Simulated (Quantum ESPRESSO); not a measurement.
System: PbS.

```yaml
crystal:
  lattice:
    - [4.15991, 0.00000, 0.00000]
    - [0.00000, 11.98259, 0.00000]
    - [0.00000, 0.00000, 4.27932]
  atoms:
    - { symbol: Pb, position: [0.00000, 0.86944, 0.25000] }
    - { symbol: Pb, position: [0.50000, 0.36944, 0.25000] }
    - { symbol: Pb, position: [0.00000, 0.13056, 0.75000] }
    - { symbol: Pb, position: [0.50000, 0.63056, 0.75000] }
    - { symbol: S, position: [0.00000, 0.64520, 0.25000] }
    - { symbol: S, position: [0.50000, 0.14520, 0.25000] }
    - { symbol: S, position: [0.00000, 0.35480, 0.75000] }
    - { symbol: S, position: [0.50000, 0.85480, 0.75000] }
```

Space group Cmcm; a structure from a database of computed crystals, not necessarily the ambient phase; computed pressure about −2 GPa in this cell.

Method: Kohn-Sham DFT of a periodic cell, PBEsol, GBRV 1.5 PBEsol (Quantum ESPRESSO 7.5).

What will maps of the valence pseudo-density show?

Answer. Pb–S (2.69 Å): the density is about 0.37 e/Å³ at the midpoint.
Pb–S (2.99 Å): the density is about 0.21 e/Å³ at the midpoint.

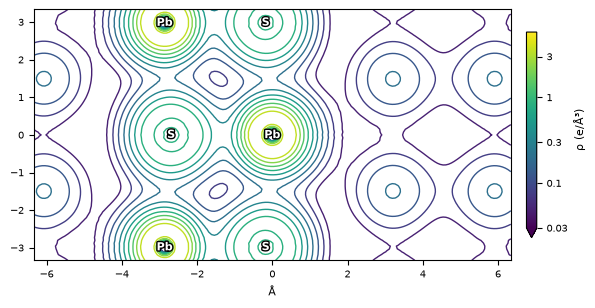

Computed valence pseudo-density on the (101) plane of the conventional cell. 

In a pseudopotential calculation such maps are meaningful between the atoms, not at the nuclei.

Time and hardware: the PBEsol single point behind this (4 atoms in its input) took 1.9 min of wall time on 2 MPI ranks of Arm Neoverse V2. The host was shared, so the time is rough.
